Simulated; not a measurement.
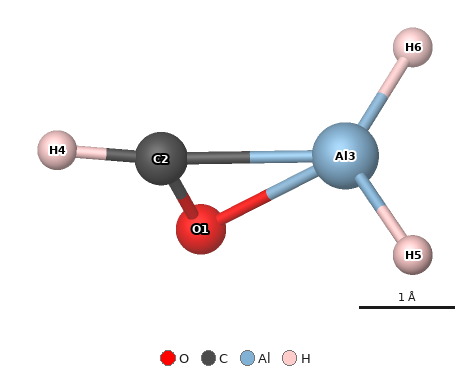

Fig. 1: The starting structure (ball-and-stick view, seen at a tilt; atoms are numbered from 1 in the order of the input). Sticks mark near contacts.

**Run report: CH₃AlO, molecular dynamics (part 1 of 2)**

The run: molecular dynamics of CH₃AlO. Method and program: RKS BLYP-d3bjatm/def2-SVP.

The geometry comes from this level: PBE0-D4/def2-TZVP. Figures and captions count atoms from 1; the log counts them from 0 in places.

Log:
```
Functional definition: BLYP
  name "BLYP"
  cite "Becke, Phys. Rev. A 38, 3098 (1988) doi:10.1103/PhysRevA.38.3098"
  cite "Lee, Yang & Parr, Phys. Rev. B 37, 785 (1988) doi:10.1103/PhysRevB.37.785"
  parameter beta = 0.0042
  parameter a = 0.04918
  parameter b = 0.132
  parameter c = 0.2533
  parameter d = 0.349
  exchange = b88_x(beta = beta)
  correlation = lyp_c(a = a, b = b, c = c, d = d)
668 factors; their error is unknown
mean field evaluation 1: about -9719.3452 eV, gradient 4.1e1 eV
mean field evaluation 2: about -9704.8184 eV, gradient 9.2e1 eV
mean field evaluation 4: about -9723.2065 eV, gradient 8.1e0 eV
mean field evaluation 8: about -9723.3370 eV, gradient 1.1e-1 eV
mean field -9723.33702243 eV, -357.3260448599 hartree, gradient 2.8e-5 eV, S^2 0.000000; 0 other end points of the search recorded, 0 dependent functions left out
the calculation of the forces begins
reference -9723.33731793 eV, -357.3260557191 hartree; 15, 15 occupied and 46, 46 virtual orbitals, 668 factors
md step     0: t =     0.00 fs  T =   250.0 K  F+E_penalty+E_count = -9723.51470727 eV  E_kin = 0.193890 eV  (24 SCF iters)
these checks for a lower state are left out or cut short: starts, cluster_reference, orbital_swaps, neighbouring_geometries, increment
668 factors; their error is unknown
mean field evaluation 16: about -9723.3641 eV, gradient 1.3e0 eV
mean field -9723.33980387 eV, -357.3261470758 hartree, gradient 1.5e-5 eV, S^2 0.000000; 0 other end points of the search recorded, 0 dependent functions left out
the calculation of the forces begins
reference -9723.34009945 eV, -357.3261579381 hartree; 15, 15 occupied and 46, 46 virtual orbitals, 668 factors
md step     1: t =     1.00 fs  T =   267.4 K  F+E_penalty+E_count = -9723.51731783 eV  E_kin = 0.207399 eV  (27 SCF iters, 3 dispersion substeps)
[... from here on the SCF iterations and repeated set-up lines of each step are left out, up to the last step ...]
md step     2: t =     2.00 fs  T =   225.7 K  F+E_penalty+E_count = -9723.50563844 eV  E_kin = 0.175076 eV  (27 SCF iters, 3 dispersion substeps)
md step     3: t =     3.00 fs  T =   208.1 K  F+E_penalty+E_count = -9723.48427842 eV  E_kin = 0.161380 eV  (27 SCF iters, 3 dispersion substeps)
md step     4: t =     4.00 fs  T =   183.3 K  F+E_penalty+E_count = -9723.46551719 eV  E_kin = 0.142191 eV  (27 SCF iters, 3 dispersion substeps)
md step     5: t =     5.00 fs  T =   167.5 K  F+E_penalty+E_count = -9723.45939167 eV  E_kin = 0.129868 eV  (27 SCF iters, 3 dispersion substeps)
md step     6: t =     6.00 fs  T =   193.5 K  F+E_penalty+E_count = -9723.46816861 eV  E_kin = 0.150069 eV  (27 SCF iters, 3 dispersion substeps)
md step     7: t =     7.00 fs  T =   193.9 K  F+E_penalty+E_count = -9723.47957084 eV  E_kin = 0.150344 eV  (27 SCF iters, 3 dispersion substeps)
md step     8: t =     8.00 fs  T =   200.1 K  F+E_penalty+E_count = -9723.48178970 eV  E_kin = 0.155165 eV  (27 SCF iters, 3 dispersion substeps)
md step     9: t =     9.00 fs  T =   208.9 K  F+E_penalty+E_count = -9723.46946816 eV  E_kin = 0.161991 eV  (27 SCF iters, 3 dispersion substeps)
md step    10: t =    10.00 fs  T =   188.1 K  F+E_penalty+E_count = -9723.44957787 eV  E_kin = 0.145862 eV  (26 SCF iters, 3 dispersion substeps)
md step    11: t =    11.00 fs  T =   156.0 K  F+E_penalty+E_count = -9723.44278545 eV  E_kin = 0.120959 eV  (27 SCF iters, 3 dispersion substeps)
md step    12: t =    12.00 fs  T =   190.7 K  F+E_penalty+E_count = -9723.45268895 eV  E_kin = 0.147916 eV  (27 SCF iters, 3 dispersion substeps)
md step    13: t =    13.00 fs  T =   217.3 K  F+E_penalty+E_count = -9723.46164644 eV  E_kin = 0.168564 eV  (27 SCF iters, 3 dispersion substeps)
md step    14: t =    14.00 fs  T =   226.4 K  F+E_penalty+E_count = -9723.45955253 eV  E_kin = 0.175578 eV  (27 SCF iters, 3 dispersion substeps)
md step    15: t =    15.00 fs  T =   237.9 K  F+E_penalty+E_count = -9723.45353031 eV  E_kin = 0.184543 eV  (27 SCF iters, 3 dispersion substeps)
md step    16: t =    16.00 fs  T =   245.3 K  F+E_penalty+E_count = -9723.45456994 eV  E_kin = 0.190214 eV  (28 SCF iters, 3 dispersion substeps)
md step    17: t =    17.00 fs  T =   252.8 K  F+E_penalty+E_count = -9723.46541860 eV  E_kin = 0.196050 eV  (25 SCF iters, 3 dispersion substeps)
md step    18: t =    18.00 fs  T =   288.1 K  F+E_penalty+E_count = -9723.47884866 eV  E_kin = 0.223412 eV  (27 SCF iters, 3 dispersion substeps)
md step    19: t =    19.00 fs  T =   287.5 K  F+E_penalty+E_count = -9723.47866562 eV  E_kin = 0.222983 eV  (27 SCF iters, 3 dispersion substeps)
md step    20: t =    20.00 fs  T =   293.1 K  F+E_penalty+E_count = -9723.45848119 eV  E_kin = 0.227285 eV  (27 SCF iters, 3 dispersion substeps)
md step    21: t =    21.00 fs  T =   265.8 K  F+E_penalty+E_count = -9723.43138467 eV  E_kin = 0.206129 eV  (27 SCF iters, 3 dispersion substeps)
md step    22: t =    22.00 fs  T =   256.6 K  F+E_penalty+E_count = -9723.42082829 eV  E_kin = 0.199041 eV  (28 SCF iters, 3 dispersion substeps)
md step    23: t =    23.00 fs  T =   282.1 K  F+E_penalty+E_count = -9723.43406027 eV  E_kin = 0.218750 eV  (27 SCF iters, 3 dispersion substeps)
md step    24: t =    24.00 fs  T =   260.0 K  F+E_penalty+E_count = -9723.44512345 eV  E_kin = 0.201661 eV  (27 SCF iters, 3 dispersion substeps)
md step    25: t =    25.00 fs  T =   249.2 K  F+E_penalty+E_count = -9723.44380591 eV  E_kin = 0.193306 eV  (27 SCF iters, 3 dispersion substeps)
md step    26: t =    26.00 fs  T =   246.7 K  F+E_penalty+E_count = -9723.43528246 eV  E_kin = 0.191363 eV  (27 SCF iters, 3 dispersion substeps)
md step    27: t =    27.00 fs  T =   255.6 K  F+E_penalty+E_count = -9723.42438068 eV  E_kin = 0.198242 eV  (27 SCF iters, 3 dispersion substeps)
md step    28: t =    28.00 fs  T =   241.9 K  F+E_penalty+E_count = -9723.41835216 eV  E_kin = 0.187643 eV  (28 SCF iters, 3 dispersion substeps)
md step    29: t =    29.00 fs  T =   261.2 K  F+E_penalty+E_count = -9723.42104858 eV  E_kin = 0.202585 eV  (27 SCF iters, 3 dispersion substeps)
these checks for a lower state are left out or cut short: starts, cluster_reference, orbital_swaps, neighbouring_geometries, increment
668 factors; their error is unknown
mean field -9723.25497939 eV, -357.3230298335 hartree, gradient 2.0e-5 eV, S^2 0.000000; 0 other end points of the search recorded, 0 dependent functions left out
the calculation of the forces begins
reference -9723.25527183 eV, -357.3230405808 hartree; 15, 15 occupied and 46, 46 virtual orbitals, 668 factors
668 factors; their error is unknown
mean field evaluation 256: about -9723.2550 eV, gradient 1.3e-3 eV
mean field -9723.25497939 eV, -357.3230298335 hartree, gradient 1.9e-5 eV, S^2 0.000000; 1 other end points of the search recorded, 0 dependent functions left out
the calculation of the forces begins
reference -9723.25527183 eV, -357.3230405808 hartree; 15, 15 occupied and 46, 46 virtual orbitals, 668 factors
md step    30: t =    30.00 fs  T =   269.8 K  F+E_penalty+E_count = -9723.42994331 eV  E_kin = 0.209257 eV  (26 SCF iters, 3 dispersion substeps)
```

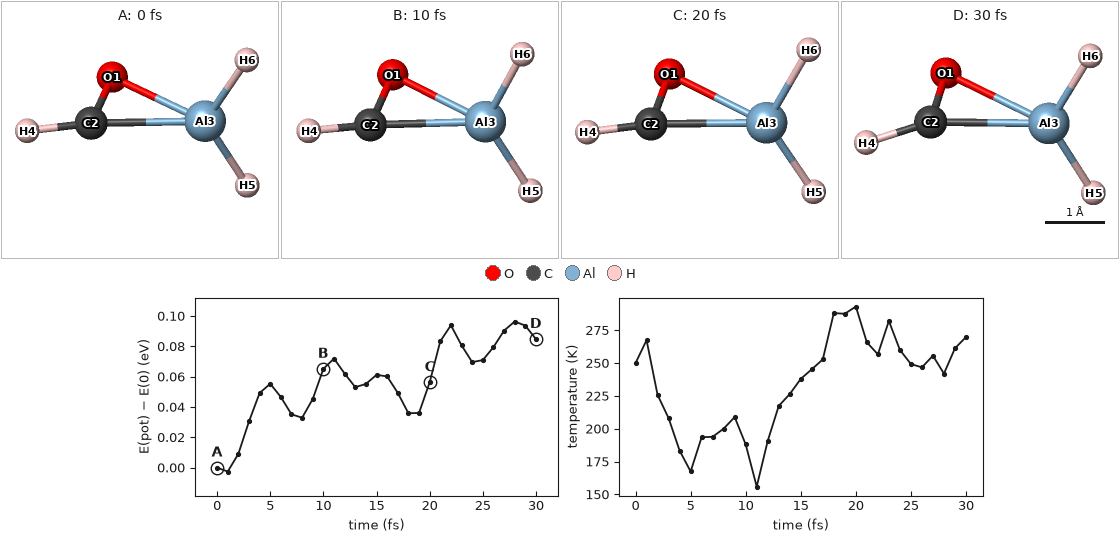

Fig. 2: Frames of the molecular dynamics (ball-and-stick, seen at a tilt) above the curves, on which the letters mark them. The trajectory kept here has 31 frames over 30 fs. The temperature starts at 250 K, ranges from 156 to 293 K and averages 262 K over the second half. The potential energy ends 0.085 eV above its first value. After an unweighted best fit of the last frame on the first, the root-mean-square displacement is 0.14 Å, and O1 has moved furthest (0.23 Å).

```
Total energy: -9723.43023576 eV, -357.3294703864 hartree
Atom 0 at    -0.537450    -1.083652     0.637362 Å, force    -0.318083     0.199123     0.326787 eV/Å
Atom 1 at     0.094589    -1.023135    -0.440242 Å, force    -0.011976     0.082224    -0.833587 eV/Å
Atom 2 at    -0.003135     0.920809     0.055607 Å, force    -0.348832    -0.874409    -0.568285 eV/Å
Atom 3 at     0.167718    -1.980799    -1.080516 Å, force     0.174751     0.483807     0.483154 eV/Å
Atom 4 at    -1.101602     1.830002    -0.644127 Å, force    -0.109658    -0.130578     0.026306 eV/Å
Atom 5 at     0.972854     1.422124     1.115471 Å, force     0.613798     0.239833     0.565626 eV/Å
Dipole moment:     0.101055    -0.141874    -0.224381 e Å
```

Trajectory as extended XYZ (Å, eV, eV/Å), 31 frames, from step=0 to step=30:
```
6
Properties=species:S:1:pos:R:3:forces:R:3 step=0 time_fs=0.0 energy=-9723.51471 temperature=250.0
O    -0.6295   -0.8707    0.6442   -0.9052  -0.2029   1.0775
C     0.1411   -1.0549   -0.3243    0.6269  -0.0030  -0.7678
Al    0.0728    0.8483    0.0375    0.1824   0.6733  -0.1241
H     0.2860   -2.0985   -0.6537    0.1107  -0.5530  -0.2163
H    -0.9992    1.6860   -0.7618   -0.0856   0.0520  -0.0491
H     1.1709    1.4259    1.0121    0.0708   0.0336   0.0797
6
Properties=species:S:1:pos:R:3:forces:R:3 step=1 time_fs=1.0 energy=-9723.51732 temperature=267.4
O    -0.6226   -0.8712    0.6466   -0.8746  -0.3707   0.9914
C     0.1381   -1.0533   -0.3303    0.7489  -0.3027  -0.8996
Al    0.0689    0.8487    0.0384    0.4227   0.7014   0.0602
H     0.3112   -2.1051   -0.6758   -0.0550  -0.1163   0.0108
H    -0.9933    1.6919   -0.7512   -0.1672   0.1133  -0.0988
H     1.1785    1.4138    1.0341   -0.0748  -0.0251  -0.0640
6
Properties=species:S:1:pos:R:3:forces:R:3 step=2 time_fs=2.0 energy=-9723.50564 temperature=225.7
O    -0.6163   -0.8719    0.6500   -0.7590  -0.5288   0.7980
C     0.1360   -1.0510   -0.3369    0.8122  -0.6783  -0.9438
Al    0.0652    0.8494    0.0393    0.6025   0.7376   0.2117
H     0.3364   -2.1155   -0.6978   -0.2379   0.3854   0.2538
H    -0.9897    1.6963   -0.7455   -0.2177   0.1555  -0.1257
H     1.1838    1.4042    1.0552   -0.2001  -0.0714  -0.1940
6
Properties=species:S:1:pos:R:3:forces:R:3 step=3 time_fs=3.0 energy=-9723.48428 temperature=208.1
O    -0.6111   -0.8731    0.6543   -0.5655  -0.6584   0.5018
C     0.1346   -1.0484   -0.3440    0.7799  -0.9377  -0.8359
Al    0.0615    0.8503    0.0398    0.7226   0.7639   0.3346
H     0.3591   -2.1233   -0.7167   -0.3940   0.7584   0.4398
H    -0.9869    1.7015   -0.7436   -0.2451   0.1791  -0.1370
H     1.1860    1.3967    1.0744   -0.2980  -0.1052  -0.3033
6
Properties=species:S:1:pos:R:3:forces:R:3 step=4 time_fs=4.0 energy=-9723.46552 temperature=183.3
O    -0.6063   -0.8751    0.6590   -0.3578  -0.7678   0.1809
C     0.1338   -1.0465   -0.3512    0.6953  -0.9781  -0.6297
Al    0.0577    0.8512    0.0400    0.7795   0.7635   0.4132
H     0.3797   -2.1230   -0.7328   -0.5075   0.9130   0.5493
H    -0.9856    1.7066   -0.7439   -0.2543   0.1883  -0.1358
H     1.1837    1.3891    1.0908   -0.3551  -0.1189  -0.3780
6
Properties=species:S:1:pos:R:3:forces:R:3 step=5 time_fs=5.0 energy=-9723.45939 temperature=167.5
O    -0.6014   -0.8778    0.6629   -0.1879  -0.8505  -0.0918
C     0.1329   -1.0456   -0.3587    0.5951  -0.7932  -0.3861
Al    0.0542    0.8520    0.0403    0.7621   0.7478   0.4254
H     0.3958   -2.1133   -0.7456   -0.5650   0.8403   0.5760
H    -0.9879    1.7110   -0.7472   -0.2277   0.1700  -0.1067
H     1.1791    1.3811    1.1025   -0.3766  -0.1144  -0.4168
6
Properties=species:S:1:pos:R:3:forces:R:3 step=6 time_fs=6.0 energy=-9723.46817 temperature=193.5
O    -0.5966   -0.8819    0.6667   -0.0227  -0.8843  -0.3575
C     0.1322   -1.0452   -0.3668    0.4199  -0.4270  -0.0589
Al    0.0508    0.8529    0.0404    0.6572   0.7243   0.3661
H     0.4028   -2.0967   -0.7541   -0.5413   0.5663   0.5070
H    -0.9938    1.7180   -0.7530   -0.1558   0.1117  -0.0435
H     1.1722    1.3726    1.1077   -0.3573  -0.0910  -0.4132
6
Properties=species:S:1:pos:R:3:forces:R:3 step=7 time_fs=7.0 energy=-9723.47957 temperature=193.9
O    -0.5918   -0.8865    0.6703    0.1487  -0.8864  -0.6345
C     0.1323   -1.0452   -0.3753    0.1647   0.0736   0.3500
Al    0.0473    0.8537    0.0403    0.4876   0.6805   0.2502
H     0.4019   -2.0771   -0.7595   -0.4477   0.1384   0.3612
H    -1.0004    1.7277   -0.7591   -0.0718   0.0372   0.0271
H     1.1609    1.3631    1.1061   -0.2815  -0.0434  -0.3540
6
Properties=species:S:1:pos:R:3:forces:R:3 step=8 time_fs=8.0 energy=-9723.48179 temperature=200.1
O    -0.5869   -0.8910    0.6733    0.3004  -0.8568  -0.8876
C     0.1327   -1.0452   -0.3839   -0.1220   0.6477   0.7952
Al    0.0442    0.8548    0.0403    0.2810   0.6071   0.0965
H     0.3959   -2.0582   -0.7604   -0.3065  -0.3898   0.1529
H    -1.0056    1.7393   -0.7632    0.0007  -0.0337   0.0871
H     1.1465    1.3522    1.0997   -0.1536   0.0255  -0.2440
6
Properties=species:S:1:pos:R:3:forces:R:3 step=9 time_fs=9.0 energy=-9723.46947 temperature=208.9
O    -0.5817   -0.8963    0.6761    0.4403  -0.7869  -1.1274
C     0.1333   -1.0451   -0.3926   -0.4189   1.2160   1.2618
Al    0.0411    0.8562    0.0408    0.0542   0.5055  -0.0764
H     0.3872   -2.0435   -0.7562   -0.1417  -0.9428  -0.0912
H    -1.0098    1.7511   -0.7658    0.0613  -0.0971   0.1370
H     1.1312    1.3413    1.0911    0.0048   0.1054  -0.1038
6
Properties=species:S:1:pos:R:3:forces:R:3 step=10 time_fs=10.0 energy=-9723.44958 temperature=188.1
O    -0.5764   -0.9020    0.6786    0.5543  -0.7016  -1.3364
C     0.1333   -1.0443   -0.4012   -0.6458   1.5724   1.6373
Al    0.0380    0.8577    0.0415   -0.1608   0.3828  -0.2465
H     0.3790   -2.0352   -0.7531   -0.0194  -1.3161  -0.2750
H    -1.0117    1.7591   -0.7672    0.0857  -0.1293   0.1611
H     1.1149    1.3314    1.0814    0.1860   0.1918   0.0596
```

The run behind this (6 atoms in its input) took 17 s of wall time on 2 threads of Arm Neoverse V2. Launch command: `dft run in.yaml --threads 2 --pin off --events-out ev --progress --plain --max-ram 4352MiB`. The host was shared, so the time is rough. The program was a development build.
